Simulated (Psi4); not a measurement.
# C3H4 (SMILES C#CC) at BLYP/def2-SVPD

Aim: the vertical singlet–triplet gap of C3H4 at BLYP/def2-SVPD, from 2 runs. 

The calculation is run with Psi4 1.11.

1 further run of the same task is left out (set aside as unsound or not needed).

**Measured values to compare with.**

NIST CCCBDB quotes, for the gas: dipole moment 0.78 D.

The runs below are set against these values where they give the same quantity.

## (1) The molecule

The species is C3H4 (7 atoms), meant as a singlet with charge 0. As SMILES, `C#CC`. The coordinates come from a PBE0-D4/def2-TZVP relaxation.

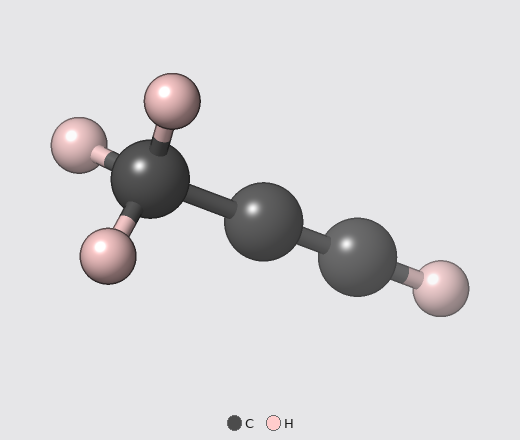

The structure, seen from a chosen angle (carbon dark grey, hydrogen pink).

## (2) Energy and forces at BLYP/def2-SVPD

The input, calc.in:

```
memory 2200 mb

molecule system {
  0 1
  C     -2.54582014    -1.26530392    -1.49658750
  C     -0.74895515    -0.37225715    -0.44051406
  C      1.42131971     0.70636073     0.83559910
  H     -4.13899154    -2.05691019    -2.43343813
  H      2.38337928     2.07280279    -0.37671690
  H      0.84975315     1.67773665     2.56537880
  H      2.77935249    -0.76242890     1.34627869
  units au
  symmetry c1
  no_reorient
  no_com
}

set globals {
  basis                def2-SVPD
  puream               true
  e_convergence        1e-09
  d_convergence        1e-08
  scf_type             pk
  dft_radial_points    99
  dft_spherical_points 590
}

e, wfn = gradient('blyp', return_wfn=True)
oeprop(wfn, 'DIPOLE', 'WIBERG_LOWDIN_INDICES', 'MAYER_INDICES')
```

Run with:

```bash
$ psi4 calc.in calc.out -n 1
```

calc.out:

```text
[...]
  Running in c1 symmetry.
[...]
  Nuclear repulsion =   58.945343807436494
[...]
  Multiplicity = 1
[...]
  Nalpha       = 11
  Nbeta        = 11
[...]
    Number of basis functions: 92
[...]
   @RKS iter   1:  -116.12017931614000   -1.45736e-01   8.88479e-03 DIIS/ADIIS
[...]
   @RKS iter  11:  -116.51503318717486   -3.41061e-12   1.28349e-09 DIIS
[...]
    Orbital Energies [Eh]
    ---------------------
    Doubly Occupied:
       1A     -9.947785     2A     -9.924816     3A     -9.912069
       4A     -0.697054     5A     -0.622776     6A     -0.467708
       7A     -0.405756     8A     -0.385092     9A     -0.385092
      10A     -0.233478    11A     -0.233478
[...]
  @RKS Final Energy:  -116.51503318717486
   => Energetics <=
    Nuclear Repulsion Energy =             58.9453438074364939
    One-Electron Energy =                -271.8150690669473875
    Two-Electron Energy =                 113.9643966269323130
    DFT Exchange-Correlation Energy =     -17.6097045545962878
    Empirical Dispersion Energy =           0.0000000000000000
    VV10 Nonlocal Energy =                  0.0000000000000000
    Total Energy =                       -116.5150331871748648
[...]
  -Total Gradient:
     Atom            X                  Y                   Z
    ------   -----------------  -----------------  -----------------
       1        0.027280859281     0.013555559940     0.016044199751
       2       -0.025864778492    -0.012854113614    -0.015212541274
       3        0.001046650453     0.000518832507     0.000621698528
       4        0.008064710493     0.004009788887     0.004738276959
       5       -0.005270417489    -0.006744631937     0.005159044100
       6        0.001854479233    -0.004911224549    -0.008507311956
       7       -0.007111444038     0.006425806750    -0.002843345753
[...]
 Multipole Moments:
 ------------------------------------------------------------------------------------
     Multipole            Electronic (a.u.)      Nuclear  (a.u.)        Total (a.u.)
 ------------------------------------------------------------------------------------
 L = 1.  Multiply by 2.5417464519 to convert [e a0] to [Debye]
 Dipole X            :          9.6211191           -9.3672401            0.2538790
 Dipole Y            :          4.7822197           -4.6560017            0.1262180
 Dipole Z            :          5.6567587           -5.5075123            0.1492464
 Magnitude           :                                                    0.3204060
[...]
```

Wall time 13 s (1 thread of AMD EPYC 9R45 (Zen 5), shared host); peak memory 1.3 GiB.

## (3) The triplet

The input, job.dat:

```
memory 2200 MB

molecule m {
  0 3
  C     -1.347190    -0.669570    -0.791960
  C     -0.396330    -0.196990    -0.233110
  C      0.752130     0.373790     0.442180
  H     -2.190260    -1.088470    -1.287720
  H      1.261230     1.096880    -0.199350
  H      0.449670     0.887820     1.357540
  H      1.470770    -0.403460     0.712420
  symmetry c1
  no_reorient
  no_com
}

set basis def2-SVPD
set reference uks
set puream true
set e_convergence 1e-09
set d_convergence 1e-08
set scf_type pk
set dft_radial_points 99
set dft_spherical_points 590
set maxiter 100

result, w = gradient('blyp', return_wfn=True)
oeprop(w, 'MULLIKEN_CHARGES', 'WIBERG_LOWDIN_INDICES', 'DIPOLE')
```

Run with:

```bash
$ psi4 -n 1 job.dat job.out
```

job.out (excerpt; [...] marks lines left out):

```text
[...]
  Running in c1 symmetry.
[...]
  Nuclear repulsion =   58.945343781628985
[...]
  Multiplicity = 3
[...]
  Nalpha       = 12
  Nbeta        = 10
[...]
    Number of basis functions: 92
[...]
   @UKS iter   1:  -115.91973806012541    5.47042e-02   8.58067e-03 ADIIS/DIIS
[...]
   @UKS iter  56:  -116.30185396215957   -5.54223e-13   3.12188e-09 DIIS
[...]
   @S^2 Observed:                2.004541940E+00
[...]
  @UKS Final Energy:  -116.30185396215957
   => Energetics <=
    Nuclear Repulsion Energy =             58.9453437816289849
    One-Electron Energy =                -271.3085677621683089
    Two-Electron Energy =                 113.7013828692022912
    DFT Exchange-Correlation Energy =     -17.6400128508225400
    Empirical Dispersion Energy =           0.0000000000000000
    VV10 Nonlocal Energy =                  0.0000000000000000
    Total Energy =                       -116.3018539621595693
[...]
  -Total Gradient:
     Atom            X                  Y                   Z
    ------   -----------------  -----------------  -----------------
       1        0.202581493658     0.098846703271     0.116099180929
       2       -0.216826763632    -0.102102219978    -0.118342368344
       3        0.021771294956     0.017697633612     0.023821969577
       4        0.007153645301     0.003548196799     0.004193028640
       5       -0.005745271158    -0.011515603129     0.005183058760
       6       -0.000597742923    -0.014845441483    -0.024169685821
       7       -0.008336568353     0.008370752114    -0.006785154307
[...]
 Multipole Moments:
 ------------------------------------------------------------------------------------
     Multipole            Electronic (a.u.)      Nuclear  (a.u.)        Total (a.u.)
 ------------------------------------------------------------------------------------
[...]
  Mulliken Charges: (a.u.)
   Center  Symbol    Alpha    Beta     Spin     Total
       1     C     3.94166  2.98688  0.95478 -0.92855
       2     C     2.99830  2.06049  0.93782  0.94121
       3     C     2.48875  2.59445 -0.10570  0.91680
       4     H     0.66464  0.64866  0.01597 -0.31330
       5     H     0.61246  0.58521  0.02725 -0.19767
       6     H     0.68303  0.53815  0.14488 -0.22118
       7     H     0.61115  0.58616  0.02499 -0.19731
   Total alpha = 12.00000, Total beta = 10.00000, Total charge = -0.00000
  Wiberg Bond Indices using Orthogonal Lowdin Orbitals:
[...]
```

Wall time 76 s (1 thread of AMD EPYC 9R45 (Zen 5), shared host); peak memory 1.3 GiB.

## (4) Summary of results

At BLYP/def2-SVPD:

```
                                        quantity          value
                           singlet: total energy  -116.51503 Eh
                          singlet: dipole moment         0.81 D
                            singlet: HOMO energy       -6.35 eV
                            singlet: LUMO energy        0.11 eV
                          singlet: HOMO–LUMO gap        6.46 eV
               singlet: largest force on an atom     1.770 eV/Å
                           triplet: total energy  -116.30185 Eh
                          triplet: dipole moment         0.79 D
     triplet: HOMO energy (highest over α and β)       -0.91 eV
                                   triplet: ⟨S²⟩          2.005
               triplet: largest force on an atom    13.745 eV/Å
vertical energy of the triplet above the singlet       5.801 eV
```

**Reading.** At this shape the triplet lies 5.80 eV (560 kJ/mol) above the singlet. The largest force (singlet) is 1.77 eV/Å: the shape isn't a stationary point for this species at this level. At BLYP/def2-SVPD: Experiment gives 0.78 D for the dipole moment (NIST CCCBDB), so the computed value is 0.03 D (4 %) too high.
